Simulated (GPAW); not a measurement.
**In2O3 (R-3c): one start, several treatments of the self-energy**

How much does the gap of In2O3 (R-3c) depend on the approximation to the self-energy?

Calculated with GPAW 26.7.0; LDA and many-body steps on it, plane waves.

**What was measured.**

- Gap 3.08 eV: optical gap from linear extrapolation of the absorption edge; UV-visible absorption, Tauc-type extrapolation; powder (hydrothermally grown microspheres, annealed at 400 C) (“Fabrication and performance enhancement of an In2O3/BiVO4 heterojunction for N-butanol gas sensing applications”, 2024, pmc:11650617).

**1. Starting point**

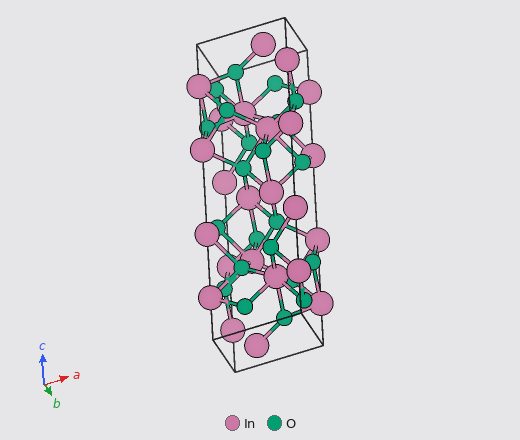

The cell as given, from a free direction (indium pink, oxygen teal). This picture shows the conventional cell, with its axes. Some periodic images of atoms are drawn too.

Coordinates:

```
In O
1.0
     2.74350    1.58396    4.83667
    -2.74350    1.58396    4.83667
     0.00000   -3.16792    4.83667
In O
4 6
Direct
  0.35731 0.35731 0.35731
  0.14269 0.14269 0.14269
  0.64269 0.64269 0.64269
  0.85731 0.85731 0.85731
  0.54800 0.95200 0.25000
  0.25000 0.54800 0.95200
  0.95200 0.25000 0.54800
  0.45200 0.04800 0.75000
  0.75000 0.45200 0.04800
  0.04800 0.75000 0.45200
```

The cell and positions come from the Crystallography Open Database and are kept as given unless a step says otherwise. This is not the form that In2O3 usually takes at ambient conditions.

**2. Empty states on the mesh, 4×4×4 mesh, 160 bands**

This step: GPAW 26.7.0; DFT, LDA, plane waves, PAW.

The sums over transitions need many empty states on a uniform mesh; this step solves for them.

The input, run.py:

```python
import json
import numpy as np
from gpaw.mpi import world
from gpaw import GPAW

calc = GPAW('gs.gpw').fixed_density(kpts={'size': (4, 4, 4), 'gamma': True},
    nbands=186,
    convergence={'bands': 160},
    txt='nscf.txt')
calc.write('full.gpw', mode='all')
res = {}
kpts = calc.get_ibz_k_points()
res['kpts'] = kpts
res['eigenvalues'] = [calc.get_eigenvalues(kpt=k) for k in range(len(kpts))]
res['n_electrons'] = calc.get_number_of_electrons()

if world.rank == 0:
    with open('result.json', 'w') as f:
        json.dump(res, f, default=lambda x: x.tolist())
```

The run is started by

```sh
$ mpirun -n 4 gpaw python run.py
```

Numbers of over 12 decimals in the logs are rounded to 6 here.

The log of the run:

```text
Diagonalizing LCAO Hamiltonian
Converting LCAO to pw mode
convergence criteria:
- Maximum integral of absolute [eigenst]ate change: 4e-08 eV^2 / valence electron
maximum number of iterations: 100

SCF iterations
|iter     |     time |      energy | eigst |  dens |
|iter:   1|  |             | +3.74 |       |
|iter:   2|  |             | +2.48 |       |
|iter:   3|  |             | +1.39 |       |
[...]
|iter:  14|  |             | -6.98 |       |
|iter:  15|  |             | -7.25 |       |
|iter:  16|  |             | -7.74c|       |
SCF steps: 16
  __  _  _
 | _ |_)|_||  |
 |__||  | ||/\| - 26.7.0

Input parameters:
  mode=PW(ecut=600.0),
  convergence={'bands': 160},
  gpts=array([35, 35, 35]),
  kpts=MonkhorstPack(size=(4, 4, 4), gamma=True),
  maxiter=100,
  nbands=186,
  occupations=Occupations(name='fermi-dirac', width=0.001, fixmagmom=False),
  parallel={},
  xc=XC(name='LDA')
# Writing to full.gpw (mode='all')
  [... matrices ...]

timing:  # [seconds]
  Total: 0.073  # ━━━━━━━━━━━━━━━━━━━━━━━━━━━━━━━━━━━━━━━━━━━━━━━━━━━━━━━━━━━
```

Run time: 2.5 min. Hardware: 4 MPI ranks of Arm Neoverse V1, shared host; peak memory 1.4 GiB.

Numbers from this step:

```
gap                                                           : 1.190 eV
k of the valence top                                          : 0.25, 0, 0
k of the conduction bottom                                    : 0, 0, 0
least direct gap                                              : 1.217 eV
k points computed                                             : 14
lowest point of the top converged band, above the valence top : 48.94 eV
```

On this mesh the gap is 1.190 eV.

**3. G0W0, Godby-Needs plasmon pole**

G0W0 replaces the xc potential by the self-energy, built once from these orbitals. Only a window of levels is corrected, while the sums run over the empty bands that the input names.

This step: G0W0 with a vertex from the rALDA kernel on LDA, plane waves, PAW.

The input, run.py:

```python
import json
import numpy as np
from gpaw.mpi import world
from gpaw.response.g0w0 import G0W0

gw = G0W0('full.gpw',
    filename='gw',
    kpts=[0, 2],
    bands=(42, 46),
    ecut=65,
    nbands=150,
    integrate_gamma='WS',
    ppa=True,
    xc='rALDA',
    fxc_mode=None,
    fxc_modes=['GWP', 'GWS', 'GWG'],
    do_GW_too=True)
gw.calculate()
res = {mode: {k: v for k, v in r.items() if k != 'sigma_eskwn'}
       for mode, r in gw.all_results.items()}

if world.rank == 0:
    with open('result.json', 'w') as f:
        json.dump(res, f, default=lambda x: x.tolist())
```

The run is started by

```sh
$ mpirun -n 4 gpaw python run.py
```

The log of the run:

```text
Using integrator: PointIntegrator
FrequencyGridDescriptor(from 0.000+0.000j to 0.000+27.211j eV, 2 points)
Nonperiodic BCs:  [False False False]
Using integrator: PointIntegrator
FrequencyGridDescriptor(from 0.000+0.000j to 0.000+27.211j eV, 2 points)
Nonperiodic BCs:  [False False False]
  ___  _ _ _
 |   || | | |
 | | || | | |
 |__ ||_____|
 |___|

BZ k-points: Symmetries present (total): 6

  [... matrices ...]
64 k-points: 4 x 4 x 4 Monkhorst-Pack grid + [1/8,1/8,1/8]
14 k-points in the irreducible part of the Brillouin zone
       k-points in crystal coordinates                weights
   0:     0.00000000    0.00000000    0.00000000          1/64
   1:     0.25000000    0.00000000   -0.25000000          6/64
   2:     0.25000000    0.00000000    0.00000000          6/64
   3:     0.25000000    0.25000000   -0.25000000          6/64
   4:     0.25000000    0.25000000    0.00000000          6/64
   5:     0.25000000    0.25000000    0.25000000          2/64
   6:     0.50000000    0.00000000    0.00000000          3/64
   7:     0.50000000    0.00000000    0.25000000          6/64
   8:     0.50000000    0.25000000   -0.25000000          6/64
   9:     0.50000000    0.25000000    0.00000000          6/64
          ...
  13:     0.50000000    0.50000000    0.50000000          1/64

Distributing spins, k-points and bands (1 x 2 x 4) over 4 processes
Number of blocks: 1

Quasi particle states:
k-points (IBZ indices): [0, 2]
Band range: (42, 46)
  [... matrices ...]
Computational parameters:
Plane wave cut-off: 65 eV
Number of bands: 150
Coulomb cutoff: None
Broadening: 0.1 eV

fxc modes: GW, GWG, GWP, GWS
Kernel: rALDA
Using Godby-Needs plasmon-pole approximation:
  Fitting energy: i*E0, E0 = 1.000 Hartree
Summing all q:

Calculating screened Coulomb potential
No Coulomb truncation
FrequencyGridDescriptor(from 0.000+0.000j to 0.000+27.211j eV, 2 points)
Removing empty qpoint cache files...

Calculating chi0 body with:
    Ground state adapter containing:
    Number of spins: 1
    Number of kpoints: 64
    Number of irreducible kpoints: 14
    Number of completely occupied states: 44
    Number of partially occupied states: 44
    Occupied states memory: 28.785706 M / cpu

    Linear response parametrization:
    q_c: [0.0, 0.0, 0.0]
    Number of frequency points: 2
    Planewave cutoff: 65.0
    Number of bands: 150
    Number of planewaves: 157
    Broadening (eta): 1e-06
    comm.size: 4
    kncomm.size: 4
    blockcomm.size: 1

    Memory estimate of potentially large arrays:
        chi0_wGG: 0.752228 M / cpu
Integrating chi0 body.

Symmetries of q_c:
    Direct symmetries (Uq -> q): 6
    Indirect symmetries (TUq -> q): 0
In total 6 allowed symmetries.

  [... matrices ...]
14 groups of equivalent kpoints. 78.125% reduction.

Integral kind: response function
Integrating chi0 head and wings.

Symmetries of q_c:
    Direct symmetries (Uq -> q): 6
    Indirect symmetries (TUq -> q): 0
In total 6 allowed symmetries.

  [... matrices ...]
14 groups of equivalent kpoints. 78.125% reduction.

Integral kind: response function wings
Calculating rALDA kernel at 65.0 eV cutoff
q point 0 complete
q point 1 complete
q point 2 complete
q point 3 complete
q point 4 complete
q point 5 complete
[...]
q point 11 complete
q point 12 complete
q point 13 complete

[... the further q-points ...]

Results:
f:      Occupation numbers
eps:     KS-eigenvalues [eV]
vxc:     KS vxc [eV]
exx:     Exact exchange [eV]
sigma:   Self-energies [eV]
dsigma:  Self-energy derivatives
Z:       Renormalization factors
qp:      QP-energies [eV]

k-point 0 (0): (0.000, 0.000, 0.000)                GWP
band       f     eps     vxc     exx   sigma  dsigma       Z      qp
                                                                  GWP
  42   1.000   5.261 -22.873 -27.620   4.932  -0.301   0.769   5.402
  43   1.000   5.261 -22.873 -27.620   4.932  -0.301   0.769   5.402
  44   0.000   6.478 -16.748 -12.739  -2.604  -0.201   0.833   7.648
  45   0.000  10.692 -14.845  -9.333  -3.648  -0.207   0.828  12.236
                                                                  GWS
  42   1.000   5.261 -22.873 -27.620   4.524  -0.261   0.793   5.083
  43   1.000   5.261 -22.873 -27.620   4.523  -0.261   0.793   5.083
[...]
GWG
[...]
GW
[...]
k-point 1 (2): (0.250, 0.000, 0.000)                GWP
band       f     eps     vxc     exx   sigma  dsigma       Z      qp
                                                                  GWP
[...]
GWS
[...]
GWG
[...]
GW
[...]
43   1.000   5.288 -21.849 -26.880   4.950  -0.287   0.777   5.224
  44   0.000   8.066 -18.444 -14.597  -2.126  -0.216   0.822   9.482
  45   0.000  11.112 -18.526 -12.659  -3.258  -0.213   0.825  13.263
```

Wall time 23 min (4 MPI ranks); peak memory 10 GiB.

Numbers from this step:

| Property | Result |
| --- | --- |
| gap with the vertex in the polarisability | 2.234 eV |
| gap with the vertex in the self-energy | 2.783 eV |
| gap with the vertex in both | 2.583 eV |
| G0W0 gap on the points computed | 2.459 eV |
| least direct G0W0 gap on the computed points | 2.459 eV |
| Z at the valence top | 0.7823 |
| Z at the conduction bottom | 0.8392 |
| starting gap on the mesh | 1.190 eV |
| k of the valence top | 0, 0, 0 |
| k of the conduction bottom | 0, 0, 0 |

The gap on the mesh goes from 1.19 eV to 2.46 eV, a correction of +1.27 eV.

**4. G0W0 with rALDA vertex**

run.py: that of step 3 with these lines changed.

```diff
@@ -9,4 +9,4 @@
     bands=(42, 46),
-    ecut=65,
-    nbands=150,
+    ecut=39,
+    nbands=69,
     integrate_gamma='WS',
@@ -14,5 +14,3 @@
     xc='rALDA',
-    fxc_mode=None,
-    fxc_modes=['GWP', 'GWS', 'GWG'],
-    do_GW_too=True)
+    fxc_mode='GWG')
 gw.calculate()
```

The run is started by

```sh
$ mpirun -n 4 gpaw python run.py
```

The log of the run:

```text
Using integrator: PointIntegrator
FrequencyGridDescriptor(from 0.000+0.000j to 0.000+27.211j eV, 2 points)
Nonperiodic BCs:  [False False False]
Using integrator: PointIntegrator
FrequencyGridDescriptor(from 0.000+0.000j to 0.000+27.211j eV, 2 points)
Nonperiodic BCs:  [False False False]
  ___  _ _ _
 |   || | | |
 | | || | | |
 |__ ||_____|
 |___|

BZ k-points: Symmetries present (total): 6

  [... matrices ...]
64 k-points: 4 x 4 x 4 Monkhorst-Pack grid + [1/8,1/8,1/8]
14 k-points in the irreducible part of the Brillouin zone
       k-points in crystal coordinates                weights
   0:     0.00000000    0.00000000    0.00000000          1/64
   1:     0.25000000    0.00000000   -0.25000000          6/64
   2:     0.25000000    0.00000000    0.00000000          6/64
[...]
9:     0.50000000    0.25000000    0.00000000          6/64
          ...
  13:     0.50000000    0.50000000    0.50000000          1/64

Distributing spins, k-points and bands (1 x 2 x 4) over 4 processes
Number of blocks: 1

Quasi particle states:
k-points (IBZ indices): [0, 2]
Band range: (42, 46)
  [... matrices ...]
Computational parameters:
Plane wave cut-off: 39 eV
Number of bands: 69
Coulomb cutoff: None
Broadening: 0.1 eV

fxc modes: GWG
Kernel: rALDA
Using Godby-Needs plasmon-pole approximation:
  Fitting energy: i*E0, E0 = 1.000 Hartree
Summing all q:

Calculating screened Coulomb potential
No Coulomb truncation
FrequencyGridDescriptor(from 0.000+0.000j to 0.000+27.211j eV, 2 points)
Removing empty qpoint cache files...

Calculating chi0 body with:
    Ground state adapter containing:
    Number of spins: 1
    Number of kpoints: 64
    Number of irreducible kpoints: 14
    Number of completely occupied states: 44
    Number of partially occupied states: 44
    Occupied states memory: 28.785706 M / cpu

    Linear response parametrization:
    q_c: [0.0, 0.0, 0.0]
    Number of frequency points: 2
    Planewave cutoff: 39.0
    Number of bands: 69
    Number of planewaves: 65
    Broadening (eta): 1e-06
    comm.size: 4
    kncomm.size: 4
    blockcomm.size: 1

    Memory estimate of potentially large arrays:
        chi0_wGG: 0.128937 M / cpu
Integrating chi0 body.

Symmetries of q_c:
    Direct symmetries (Uq -> q): 6
    Indirect symmetries (TUq -> q): 0
In total 6 allowed symmetries.

  [... matrices ...]
14 groups of equivalent kpoints. 78.125% reduction.

Integral kind: response function
Integrating chi0 head and wings.

Symmetries of q_c:
    Direct symmetries (Uq -> q): 6
    Indirect symmetries (TUq -> q): 0
In total 6 allowed symmetries.

  [... matrices ...]
14 groups of equivalent kpoints. 78.125% reduction.

Integral kind: response function wings
Calculating rALDA kernel at 39.0 eV cutoff
q point 0 complete
q point 1 complete
q point 2 complete
[...]
q point 12 complete
q point 13 complete

[... the further q-points ...]

Results:
f:      Occupation numbers
eps:     KS-eigenvalues [eV]
vxc:     KS vxc [eV]
exx:     Exact exchange [eV]
sigma:   Self-energies [eV]
dsigma:  Self-energy derivatives
Z:       Renormalization factors
qp:      QP-energies [eV]

k-point 0 (0): (0.000, 0.000, 0.000)                GWG
band       f     eps     vxc     exx   sigma  dsigma       Z      qp
                                                                  GWG
  42   1.000   5.261 -22.873 -27.620   4.611  -0.292   0.774   5.156
  43   1.000   5.261 -22.873 -27.620   4.611  -0.292   0.774   5.155
  44   0.000   6.478 -16.748 -12.739  -1.941  -0.185   0.844   8.223
[...]
k-point 1 (2): (0.250, 0.000, 0.000)                GWG
band       f     eps     vxc     exx   sigma  dsigma       Z      qp
                                                                  GWG
[...]
44   0.000   8.066 -18.444 -14.597  -1.633  -0.214   0.824   9.891
  45   0.000  11.112 -18.526 -12.659  -2.531  -0.212   0.825  13.865
```

The job ended after 5.5 min (4 MPI ranks; peak memory 5.2 GiB; 22 min of CPU time).

This step gave:

```yaml
quasiparticle_gap_on_the_points_computed: 3.060 eV
least_direct_quasiparticle_gap_on_the_computed_points: 3.067 eV
z_at_the_valence_top: 0.7671
z_at_the_conduction_bottom: 0.8438
starting_gap_on_the_mesh: 1.190 eV
k_of_the_valence_top: 0.25, 0, 0
k_of_the_conduction_bottom: 0, 0, 0
```

Against G0W0 in GPAW (4×4×4 mesh, 150 bands, screening to 65 eV, Godby-Needs plasmon pole), the gap moves by +0.601 eV.

**5. Side by side**

Times are wall times on 4 MPI ranks of Arm Neoverse V1, shared host, good to a factor of about two.

| run | mesh | bands | screening cutoff (eV) | DFT gap (eV) | gap on the mesh (eV) | direct (eV) | time |
| --- | --- | --- | --- | --- | --- | --- | --- |
| G0W0, Godby-Needs plasmon pole | 4×4×4 | 150 | 65 | 1.190 | 2.459 | 2.459 | 23 min |
| G0W0 with rALDA vertex | 4×4×4 | 69 | 39 | 1.190 | 3.060 | 3.067 | 5.5 min |

**6. Results**

```json
{
  "G0W0, Godby-Needs plasmon pole": "2.459 eV",
  "G0W0 with rALDA vertex": "3.060 eV",
  "known limits": "not at the basis limit; no spin-orbit coupling"
}
```

**Reading.** G0W0 with rALDA vertex: +0.601 eV against G0W0, Godby-Needs plasmon pole, at other bands or cutoff, so not like for like. With the rALDA kernel as a vertex the gap is 2.23 eV (in the polarisability), 2.78 eV (in the self-energy) and 2.58 eV (in both), against 2.46 eV without. Against experiment, by G0W0, Godby-Needs plasmon pole: the gap of 2.46 eV lies −0.62 eV from the measured 3.08 eV (optical, 2024). An exciton line or allowed optical edge lies below the quasiparticle gap by the binding energy; a forbidden edge can push the onset above it. These are gaps on the mesh, at modest bands and cutoff. The calculation has static nuclei and no excitons; a measured gap holds zero-point and thermal motion, which mostly lowers it. Bands and cutoff are finite, so the gap is not at the basis limit. The miss can reach some tenths of an eV and take either sign; the mesh is an error of its own. These stock PAW sets were not made for GW. In the G0W0 runs levels were corrected at 2 k points alone, so a gap called «on the mesh» is the least over those, and an edge elsewhere would be missed. Mesh or cutoff lie under what a gap needs, so these runs test behaviour and cost; their gaps are not to be quoted. The many-body steps are scalar-relativistic: spin-orbit coupling is not in them.

[Paths, hosts, dates, memory and timing lines, banners, echoed tables and standing remarks are left out of the program output.]

[Logs are printed without paths, hosts, clocks, repeated set-up lines and the standing remarks that a program may print on its own settings, such as how far it seeks lower states.]

[Runs of the session that timed out or met a known fault of the program may be left out.]

[Hosts, paths, dates, database ids (printed as entryN), source tags and the programs' standing remarks are cut or masked in the printed files.]
